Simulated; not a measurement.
# The substitutional impurity W_Al in Al2O3 (R-3c) at charge +1

One charge state (+1) of a substitutional impurity in Al2O3 (R-3c), run in a cell of 80 host atoms with 1 Al taken out and 1 W put in.

Program: an electronic-structure code. Level of theory: plane-wave PAW DFT, PBEsol; relaxation and single points of a defect supercell at fixed charge in a uniform background. Results are calculated unless marked as measured.

## (1) Starting point

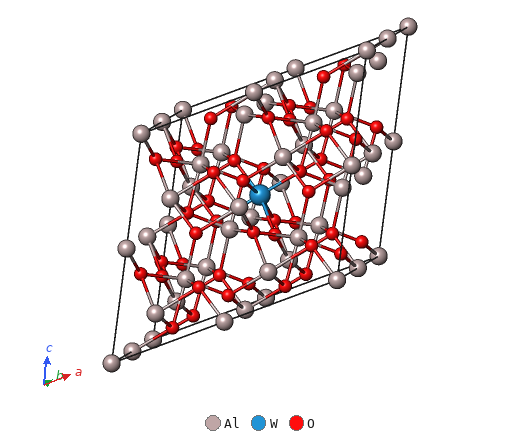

The starting structure, seen slightly off an axis (aluminium light grey, tungsten blue, oxygen red). Bonds to atoms that aren't drawn are left out. Some periodic images of atoms are drawn too.

The cell holds 80 atoms: 31 Al, 1 W and 48 O. Its edges and angles: a = 10.278 Å, b = 10.278 Å, c = 10.278 Å, α = 55.3°, β = 55.3°, γ = 55.3°. It derives from Al2O3 (space group R-3c). Nearest the centre at fractional (0.426, 0.426, 0.426): W2 at 0.00 Å, O49 at 1.86 Å, O20 at 1.86 Å, O26 at 1.86 Å, O47 at 1.97 Å, O25 at 1.97 Å, O18 at 1.97 Å, Al1 at 2.66 Å. The cell carries charge +1.

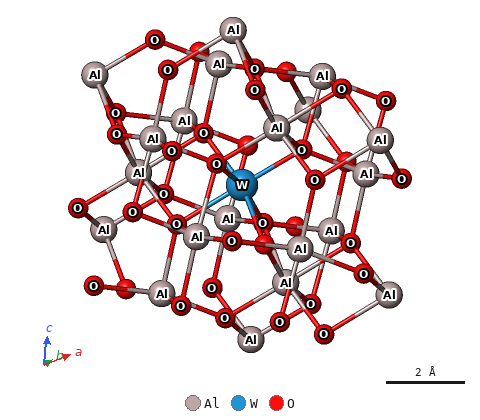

The atoms within 5 Å of the centre.

The host's dielectric constants go in as inputs: (3.29, 3.29, 3.26) for the electrons alone, (9.66, 9.66, 11.75) with the ions, from a response run on this crystal (DFPT, PBEsol) at that run's own cell.

The cell's shortest repeat is 9.5 Å.

The total moment is held at 2 μB.

## (2) Geometry, PBEsol

Random displacements of about 0.05 Å break the site symmetry at the start, so that the relaxation can reach a distorted minimum if there is one. Forces are taken at one point at (¼, ¼, ¼). The cell holds 1 electron fewer than the neutral one, with a uniform background that keeps it neutral on the whole. The moment is locked at 2 μB to get this spin state; other moments, where tried, are runs of their own.

qp1_M2.relax/input.yaml reads:

```yaml
crystal:
  lattice:
    - [4.77330533, 2.75586912, 8.67524507]
    - [-4.77330533, 2.75586912, 8.67524507]
    - [0.0, -5.51173823, 8.67524507]
  atoms:
    - { symbol: Al, position: [0.3239766, 0.3239766, 0.3239766] }
    - { symbol: W, position: [0.4260234, 0.4260234, 0.4260234], spin: 2.0 }
    - { symbol: Al, position: [0.0739766, 0.0739766, 0.0739766] }
    - { symbol: Al, position: [0.1760234, 0.1760234, 0.1760234] }
    - { symbol: O, position: [0.22208415, 0.02791585, 0.375] }
    - { symbol: O, position: [0.47208415, 0.125, 0.27791585] }
    - { symbol: O, position: [0.02791585, 0.375, 0.22208415] }
    - { symbol: O, position: [0.375, 0.22208415, 0.02791585] }
    - { symbol: O, position: [0.125, 0.27791585, 0.47208415] }
    - { symbol: O, position: [0.27791585, 0.47208415, 0.125] }
    - { symbol: Al, position: [0.3239766, 0.3239766, 0.8239766] }
    - { symbol: Al, position: [0.4260234, 0.4260234, 0.9260234] }
    - { symbol: Al, position: [0.0739766, 0.0739766, 0.5739766] }
    - { symbol: Al, position: [0.1760234, 0.1760234, 0.6760234] }
    - { symbol: O, position: [0.22208415, 0.02791585, 0.875] }
    - { symbol: O, position: [0.47208415, 0.125, 0.77791585] }
    - { symbol: O, position: [0.02791585, 0.375, 0.72208415] }
    - { symbol: O, position: [0.375, 0.22208415, 0.52791585] }
    - { symbol: O, position: [0.125, 0.27791585, 0.97208415] }
    - { symbol: O, position: [0.27791585, 0.47208415, 0.625] }
    - { symbol: Al, position: [0.3239766, 0.8239766, 0.3239766] }
    - { symbol: Al, position: [0.4260234, 0.9260234, 0.4260234] }
    - { symbol: Al, position: [0.0739766, 0.5739766, 0.0739766] }
    - { symbol: Al, position: [0.1760234, 0.6760234, 0.1760234] }
    - { symbol: O, position: [0.22208415, 0.52791585, 0.375] }
    - { symbol: O, position: [0.47208415, 0.625, 0.27791585] }
    - { symbol: O, position: [0.02791585, 0.875, 0.22208415] }
    - { symbol: O, position: [0.375, 0.72208415, 0.02791585] }
    - { symbol: O, position: [0.125, 0.77791585, 0.47208415] }
    - { symbol: O, position: [0.27791585, 0.97208415, 0.125] }
    - { symbol: Al, position: [0.3239766, 0.8239766, 0.8239766] }
    - { symbol: Al, position: [0.4260234, 0.9260234, 0.9260234] }
    - { symbol: Al, position: [0.0739766, 0.5739766, 0.5739766] }
    - { symbol: Al, position: [0.1760234, 0.6760234, 0.6760234] }
    - { symbol: O, position: [0.22208415, 0.52791585, 0.875] }
    - { symbol: O, position: [0.47208415, 0.625, 0.77791585] }
    - { symbol: O, position: [0.02791585, 0.875, 0.72208415] }
    - { symbol: O, position: [0.375, 0.72208415, 0.52791585] }
    - { symbol: O, position: [0.125, 0.77791585, 0.97208415] }
    - { symbol: O, position: [0.27791585, 0.97208415, 0.625] }
    - { symbol: Al, position: [0.8239766, 0.3239766, 0.3239766] }
    - { symbol: Al, position: [0.9260234, 0.4260234, 0.4260234] }
    - { symbol: Al, position: [0.5739766, 0.0739766, 0.0739766] }
    - { symbol: Al, position: [0.6760234, 0.1760234, 0.1760234] }
    - { symbol: O, position: [0.72208415, 0.02791585, 0.375] }
    - { symbol: O, position: [0.97208415, 0.125, 0.27791585] }
    - { symbol: O, position: [0.52791585, 0.375, 0.22208415] }
    - { symbol: O, position: [0.875, 0.22208415, 0.02791585] }
    - { symbol: O, position: [0.625, 0.27791585, 0.47208415] }
    - { symbol: O, position: [0.77791585, 0.47208415, 0.125] }
    - { symbol: Al, position: [0.8239766, 0.3239766, 0.8239766] }
    - { symbol: Al, position: [0.9260234, 0.4260234, 0.9260234] }
    - { symbol: Al, position: [0.5739766, 0.0739766, 0.5739766] }
    - { symbol: Al, position: [0.6760234, 0.1760234, 0.6760234] }
    - { symbol: O, position: [0.72208415, 0.02791585, 0.875] }
    - { symbol: O, position: [0.97208415, 0.125, 0.77791585] }
    - { symbol: O, position: [0.52791585, 0.375, 0.72208415] }
    - { symbol: O, position: [0.875, 0.22208415, 0.52791585] }
    - { symbol: O, position: [0.625, 0.27791585, 0.97208415] }
    - { symbol: O, position: [0.77791585, 0.47208415, 0.625] }
    - { symbol: Al, position: [0.8239766, 0.8239766, 0.3239766] }
    - { symbol: Al, position: [0.9260234, 0.9260234, 0.4260234] }
    - { symbol: Al, position: [0.5739766, 0.5739766, 0.0739766] }
    - { symbol: Al, position: [0.6760234, 0.6760234, 0.1760234] }
    - { symbol: O, position: [0.72208415, 0.52791585, 0.375] }
    - { symbol: O, position: [0.97208415, 0.625, 0.27791585] }
    - { symbol: O, position: [0.52791585, 0.875, 0.22208415] }
    - { symbol: O, position: [0.875, 0.72208415, 0.02791585] }
    - { symbol: O, position: [0.625, 0.77791585, 0.47208415] }
    - { symbol: O, position: [0.77791585, 0.97208415, 0.125] }
    - { symbol: Al, position: [0.8239766, 0.8239766, 0.8239766] }
    - { symbol: Al, position: [0.9260234, 0.9260234, 0.9260234] }
    - { symbol: Al, position: [0.5739766, 0.5739766, 0.5739766] }
    - { symbol: Al, position: [0.6760234, 0.6760234, 0.6760234] }
    - { symbol: O, position: [0.72208415, 0.52791585, 0.875] }
    - { symbol: O, position: [0.97208415, 0.625, 0.77791585] }
    - { symbol: O, position: [0.52791585, 0.875, 0.72208415] }
    - { symbol: O, position: [0.875, 0.72208415, 0.52791585] }
    - { symbol: O, position: [0.625, 0.77791585, 0.97208415] }
    - { symbol: O, position: [0.77791585, 0.97208415, 0.625] }
  host:
    repeats: [2, 2, 2]
    atoms:
      - { symbol: Al, position: [0.6479532, 0.6479532, 0.6479532] }
      - { symbol: Al, position: [0.8520468, 0.8520468, 0.8520468] }
      # ... 8 more atoms of the perfect host
total_charge: 1
basis:
  ecutwfc: 420
  xc_grid: 2
hamiltonian:
  xc: pbesol
  pseudopotentials: { kind: paw, paw: { folder: soft_1 }, xc_functional: pbe }
kpoints:
  mp_grid: { grid: [1, 1, 1], shift: [0.25, 0.25, 0.25] }
magnetization:
  spin_polarized: true
  initial_magnetization: 2
  spin_locking: { lock_magnetization: hard }
scf:
  occupations: { method: fixed }
  max_iter: 60
output:
  forces: true
  charged_corrections:
    epsilon: [3.29, 3.29, 3.26]
    static_epsilon: [9.66, 9.66, 11.75]
    defect_position: [0.426023, 0.426023, 0.426023]
relax:
  f_tol: 0.02
  max_steps: 80
  random_displacement: { amplitude: 0.05, seed: 4987 }
checkpoint:
  write: "../qp1_M2.relax.run"
  compress: false
  write_wavefunctions: true
  write_every: 100000
```

On the command line:

```
dft run input.yaml --threads 4 --pin off --max-ram 15073MiB --backend cpu --events-out ev --progress --plain --runs-dir out
```

Numbers of over 12 decimals in the logs are rounded to 6 here.

The program printed:

```text
[... repeated set-up lines and file paths are left out, and long positions are rounded to six places ...]
Engine: dft, aarch64-unknown-linux-gnu
Pseudopotentials: kind: paw
Pseudopotential: Al, paw, valence charge 3, recommended cutoff 420 eV (normal), soft_1/Al.paw
Pseudopotential: W, paw, valence charge 14, recommended cutoff 420 eV (normal), soft_1/W.paw
Pseudopotential: O, paw, valence charge 6, recommended cutoff 420 eV (normal), soft_1/O.paw
Functional definition: PBEsol
  exchange = pbesol_x
  correlation = pbesol_c
Crystal: 80 atoms, lattice volume = 684.717 Å³
Basis set: ecut = 420 eV, 13355 PW (Γ), exchange–correlation on 144×144×144 points (8 copies of the dense FFT grid, shifted against one another)
Bands: 278, of which v1, the nominal top of the filled ones, is band 197 counted from 1 (196 counted from 0)
Symmetry: 1 space group operations
k-points: 1
Non-local potential: Al, projectors of the file, l = 0: 2, l = 1: 2, l = 2: 1
Non-local potential: W, projectors of the file, l = 0: 3, l = 1: 2, l = 2: 2, l = 3: 1
Non-local potential: O, projectors of the file, l = 0: 2, l = 1: 2, l = 2: 1
PAW form: soft (Blöchl's): semilocal exchange-correlation on the pseudo side does not see the compensation charge
PAW frozen core: Al, regenerated for the run's functional, and the local potential with it (the file was generated under x = pbe(κ = 0.804, μ = 0.219515), c = pbe(β = 0.066725))
PAW frozen core: W, regenerated for the run's functional, and the local potential with it (the file was generated under x = pbe(κ = 0.804, μ = 0.219515), c = pbe(β = 0.066725))
PAW frozen core: O, regenerated for the run's functional, and the local potential with it (the file was generated under x = pbe(κ = 0.804, μ = 0.219515), c = pbe(β = 0.066725))
PAW one-centre angular grid: Al, 110 points (default); XC on 64 Gauss nodes
PAW one-centre angular grid: W, 590 points (default); XC on 64 Gauss nodes
PAW one-centre angular grid: O, 110 points (default); XC on 64 Gauss nodes
Initial density: superposition of atomic densities (chi_scale 0.1, normalization cell, long waves kept (reshape's long-wave potential 0.06 eV rms))
Starting moments: Σ|m| = 2 μB on 1 of 80 sites
Initial wavefunctions: pseudopotential atomic-orbital guess
Functional: x = pbesol(κ = 0.804, μ = 0.123457), c = pbesol(β = 0.046)
SCF iter   1: F=—  HF=-53594.284884 eV  |F-HF|=—  |Δ(HF+E_count)|=         —  Δρ=6.35e-2 (↑6.35e-2 ↓6.27e-2)  dr2=1.01e2  dr2_m=6.56e-1  M=2.000 μB ∫|m|=2.042 μB  β_m=0.30  ethr=3.10e-3  ⟨swp⟩=5.0  Hψ=1662  notcnv=0  defer=156
preconditioner: auto → Resta (q_TF=auto, 2.488 Å⁻¹)  ε∞=3.3  [insulator: Δε(μ)=0.076 eV  Ē_g=18.203 eV  n_scr=174 (ndim 8)  ℏωp=27.9 eV  f_vac=0.000  ε∞_Penn≈3.3]
spin=Collinear: Resta preconditioning applied to the charge; magnetization (m = ρ↑ − ρ↓) channel mixes plain (no charge-response kernel on spin).
SCF iter   2: F=—  HF=-53572.404040 eV  |F-HF|=—  |Δ(HF+E_count)|=    2.19e1  Δρ=3.08e-2 (↑3.08e-2 ↓3.05e-2)  dr2=2.47e1  dr2_m=3.33e-1  M=2.000 μB ∫|m|=2.048 μB  β_m=0.43  ethr=3.10e-3  ⟨swp⟩=2.0  Hψ=942  notcnv=0  defer=155
SCF iter   3: F=—  HF=-53565.835370 eV  |F-HF|=—  |Δ(HF+E_count)|=    6.57e0  Δρ=1.31e-2 (↑1.29e-2 ↓1.31e-2)  dr2=2.25e0  dr2_m=5.47e-2  M=2.000 μB ∫|m|=2.075 μB  β_m=0.69  ethr=3.10e-3  ⟨swp⟩=2.0  Hψ=824  notcnv=0  defer=157
SCF iter   4: F=—  HF=-53565.414451 eV  |F-HF|=—  |Δ(HF+E_count)|=   4.21e-1  Δρ=1.58e-3 (↑1.58e-3 ↓1.35e-3)  dr2=3.90e-2  dr2_m=9.41e-4  M=2.000 μB ∫|m|=2.069 μB  β_m=0.67  ethr=5.71e-4  ⟨swp⟩=2.5  Hψ=967  notcnv=0  defer=157
SCF iter   5: F=—  HF=-53565.415231 eV  |F-HF|=—  |Δ(HF+E_count)|=   7.80e-4  Δρ=5.89e-4 (↑5.89e-4 ↓5.71e-4)  dr2=5.73e-3  dr2_m=1.40e-4  M=2.000 μB ∫|m|=2.067 μB  β_m=0.69  ethr=9.89e-6  ⟨swp⟩=3.0  Hψ=796  notcnv=0  defer=158
SCF iter   6: F=—  HF=-53565.417164 eV  |F-HF|=—  |Δ(HF+E_count)|=   1.93e-3  Δρ=2.17e-4 (↑2.17e-4 ↓1.84e-4)  dr2=7.29e-4  dr2_m=2.86e-5  M=2.000 μB ∫|m|=2.067 μB  β_m=0.83  ethr=1.45e-6  ⟨swp⟩=2.0  Hψ=872  notcnv=0  defer=158
SCF iter   7: F=—  HF=-53565.417652 eV  |F-HF|=—  |Δ(HF+E_count)|=   4.88e-4  Δρ=9.61e-5 (↑9.61e-5 ↓8.06e-5)  dr2=1.55e-4  dr2_m=4.07e-6  M=2.000 μB ∫|m|=2.066 μB  β_m=0.76  ethr=1.85e-7  ⟨swp⟩=2.0  Hψ=793  notcnv=0  defer=158
SCF iter   8: F=—  HF=-53565.417660 eV  |F-HF|=—  |Δ(HF+E_count)|=   7.63e-6  Δρ=4.62e-5 (↑4.62e-5 ↓2.37e-5)  dr2=2.03e-5  dr2_m=2.38e-6  M=2.000 μB ∫|m|=2.066 μB  β_m=0.73  ethr=3.94e-8  ⟨swp⟩=2.0  Hψ=788  notcnv=0  defer=158
SCF iter   9: F=—  HF=-53565.417661 eV  |F-HF|=—  |Δ(HF+E_count)|=   1.56e-6  Δρ=1.74e-5 (↑1.74e-5 ↓9.33e-6)  dr2=2.71e-6  dr2_m=3.45e-7  M=2.000 μB ∫|m|=2.066 μB  β_m=0.66  ethr=2.54e-9  ⟨swp⟩=3.5  Hψ=1353  notcnv=0
SCF iter  10: F=-53565.417661 eV  HF=-53565.417661 eV  |F-HF|=5.94e-9  |Δ(HF+E_count)|=   2.36e-9  Δρ=4.62e-6 (↑4.62e-6 ↓2.75e-6)  dr2=1.74e-7  dr2_m=2.43e-8  M=2.000 μB ∫|m|=2.066 μB  ethr=6.89e-10  ⟨swp⟩=3.0  Hψ=961  notcnv=0
SCF 1 converged in 10 iterations: F = -53565.417661 eV  dr2 = 1.74e-7
  greatest PAW one-centre occupation: 0.999 electrons in one spin orbital (limit 2), on the W atom at site 1 (counted from 0), in its partial waves of l = 0
[...]
relax step   6: F+E_penalty+E_count = -53568.34715807 eV  Δ(F+E_penalty+E_count) = -6.280e-3 eV  max|allowed force component| = 1.376e-1 eV/Å  Δτ_max = 0.0173 Å  (9 SCF iters, accepted)
relax step   7: F+E_penalty+E_count = -53568.34948478 eV  Δ(F+E_penalty+E_count) = -2.327e-3 eV  max|allowed force component| = 1.349e-1 eV/Å  Δτ_max = 0.0114 Å  (7 SCF iters, dr2 threshold 1.18e-6 eV, accepted)
relax step   8: F+E_penalty+E_count = -53568.35033420 eV  Δ(F+E_penalty+E_count) = -8.494e-4 eV  max|allowed force component| = 3.038e-2 eV/Å  Δτ_max = 0.0047 Å  (4 SCF iters, dr2 threshold 1.75e-5 eV, accepted)
relax step   9: F+E_penalty+E_count = -53568.35048299 eV  Δ(F+E_penalty+E_count) = -1.488e-4 eV  max|allowed force component| = 2.526e-2 eV/Å  Δτ_max = 0.0016 Å  (7 SCF iters, accepted)
relax step  10: F+E_penalty+E_count = -53568.35075091 eV  Δ(F+E_penalty+E_count) = -2.679e-4 eV  max|allowed force component| = 5.235e-2 eV/Å  Δτ_max = 0.0076 Å  (8 SCF iters, accepted)
relax step  11: F+E_penalty+E_count = -53568.35116893 eV  Δ(F+E_penalty+E_count) = -4.180e-4 eV  max|allowed force component| = 2.817e-2 eV/Å  Δτ_max = 0.0031 Å  (6 SCF iters, dr2 threshold 1.90e-6 eV, accepted)
relax step  12: F+E_penalty+E_count = -53568.35138627 eV  Δ(F+E_penalty+E_count) = -2.173e-4 eV  max|allowed force component| = 9.055e-3 eV/Å  Δτ_max = 0.0025 Å  (7 SCF iters, accepted)
[...]
relax step  13: F+E_penalty+E_count = -53568.35141612 eV  Δ(F+E_penalty+E_count) = -2.985e-5 eV  max|allowed force component| = 9.537e-3 eV/Å  Δτ_max = 0.0014 Å  (7 SCF iters, accepted)
NSCF: frozen V_eff on 1 k-points
the band table was solved once a step of the walk had ended and its energy, with any forces and stress, was formed, with the checks that follow a solve (2873 applications of the Hamiltonian). They found nothing against the state; [...]
SCF converged after 7 iterations
Stability checked in part: among states of this total moment the steps that led to this state did not find it unstable. No probe was made; neither looks for a lower state of another moment (fixed_total_moment; see scf.lower_state_search)
Magnetization: 2.0000 μB (198.0000 up, 196.0000 down)
Absolute magnetization: 2.0941 μB (∫|ρ↑−ρ↓|, with the PAW one-centre terms)
Spin contamination: 0.0048 ħ² per cell (⟨S²⟩ above its minimum at these occupations)
Per-site moments (μB) at R_I (Å): [(0.000322077, 0.750616), (0.795285, 0.802010), (4.298242589737542e-5, 0.766671), [... 77 left out ...]
Free energy (F): -53568.351416 eV
Harris-Foulkes:  -53568.351416 eV  (|F-HF|=2.47e-10)
Internal energy: -53568.351416 eV  (E = F + TS)
E sigma→0 (E₀):  -53568.351416 eV
Fermi energy:    11.105868 (↑ 11.105868, ↓ 7.803997) eV
--- Per-component energies (eV) ---
  E_band       = 291.167402
  E_kinetic    = 9481.886565
  E_local      = -16934.594237  (includes V_loc(G=0)·N_el)
  E_nonlocal   = 2795.946719
  E_hartree    = 6468.927063
  E_xc         = -4898.502190
  E_vxc        = -5603.107864  (∫ρ·V_xc dr)
  E_paw        = -30173.811696  (= ΣΔE_a)
  E_vpaw       = -2386.856136  (= ΣTr[D̂ρ^β])
  E_aug_tail   = 0.038197  (compensation charges beyond the density's cutoff)
  E_ewald      = -20310.750826
  E_core_change = 2.508989  (= ΣΔE_core)
  E_smearing   = -0.000000  (= −TS)
  E_closure    = 0.000000  (closes the sum)
  E_deformation_potential = 18.899286  (in the stress; not in F)
  Σ components = -53568.351416   (vs F -53568.351416, Δ=0.00e0)
--- Forces (eV/Å), atoms counted from 1 ---
  atom   1  Al    -0.00231924    -0.00381474    -0.00136761
  atom   2  W      0.00109172    -0.00953764    -0.00308513
  [... 15 atoms left out ...]
  atom  18  O     -0.00040427    -0.00128562    -0.00111054
  [... 1 atom left out ...]
  atom  20  O      0.00157825     0.00235282    -0.00254635
  [... 4 atoms left out ...]
  atom  25  O     -0.00142109     0.00203474    -0.00184602
  atom  26  O     -0.00327105     0.00576936     0.00601000
  [... 20 atoms left out ...]
  atom  47  O      0.00133327    -0.00197528     0.00157799
  [... 1 atom left out ...]
  atom  49  O      0.00199786     0.00370038     0.00269599
  [... 3 atoms left out ...]
  atom  53  Al     0.00254799    -0.00216869    -0.00242904
  [... 9 atoms left out ...]
  atom  63  Al    -0.00289731     0.00393884     0.00042457
  [... 17 atoms left out ...]
  max |Σ_I F_I| component: 1.21e-5 eV/Å
--- Charged-cell corrections in eV (Makov–Payne, q = +1.000 e, ε = [9.660, 9.660, 11.750]) ---
  F (periodic)     = -53568.351416  (uncorrected; the corrections below are reported, never added to it)
  E_corr1          = +0.228800  (monopole, q²α_M/2ε̄L, of the cell on which ε is isotropic)
  F Makov-Payne    = -53568.122616  (F + E_corr1; no measured alignment; for a localised charge, not one spread in a band: unchecked)
  no potential alignment in this run, which stands beside a crystal: run the host's input off dft write-host-input, and read the two finished runs by dft place-levels (neither reads a slab, a wire or a sheet, whose cell leaves a vacuum)
--- Band table (eV) ---
  k-point 0 ↑: bands = ["-64.5896", "-29.2545", "-29.1620", "-28.8495", [... 270 left out ...] "20.7831", "20.8781", "20.8978", "21.0000"]
  k-point 0 ↓: bands = ["-63.8764", "-28.5012", "-28.2872", "-27.6671", [... 270 left out ...] "20.7996", "20.8988", "20.9188", "21.0181"]
--- Relaxed structure (13 steps of the walk, 12 accepted, 0 SCFs on fresh bases) ---
  F+E_penalty+E_count = -53568.35141612 eV   max|allowed force component| = 9.537e-3 eV/Å
  atoms:
    - { symbol: Al, position: [0.321156, 0.319530, 0.318876] }
    - { symbol: W, position: [0.426816, 0.427827, 0.423612] }
    [... 15 atoms left out ...]
    - { symbol: O, position: [0.375967, 0.215363, 0.528871] }
    [... 1 atom left out ...]
    - { symbol: O, position: [0.266580, 0.474644, 0.640003] }
    [... 4 atoms left out ...]
    - { symbol: O, position: [0.214302, 0.528579, 0.377881] }
    - { symbol: O, position: [0.468682, 0.639044, 0.271175] }
    [... 20 atoms left out ...]
    - { symbol: O, position: [0.530165, 0.376900, 0.210224] }
    [... 1 atom left out ...]
    - { symbol: O, position: [0.635485, 0.271073, 0.473340] }
    [... 3 atoms left out ...]
    - { symbol: Al, position: [0.577930, 0.064015, 0.579108] }
    [... 9 atoms left out ...]
    - { symbol: Al, position: [0.578328, 0.578046, 0.063879] }
    [... 17 atoms left out ...]
```

Elapsed: 4.2 min, on 4 threads of Arm Neoverse V1, shared host; peak memory 2.4 GiB.

(Part 1 of 2 ends here.)

[Logs are printed without paths, hosts, clocks, repeated set-up lines and the standing remarks that a program may print on its own settings, such as how far it seeks lower states.]

[Hosts, paths, dates, database ids (printed as entryN), source tags and the programs' standing remarks are cut or masked in the printed files.]

[A defect's name tells the site on which it was built; relaxed atoms can leave that site.]

[For some hosts the program warned that the k-mesh of the response run may be too coarse for force constants and the static dielectric constant; such warnings are not shown here.]
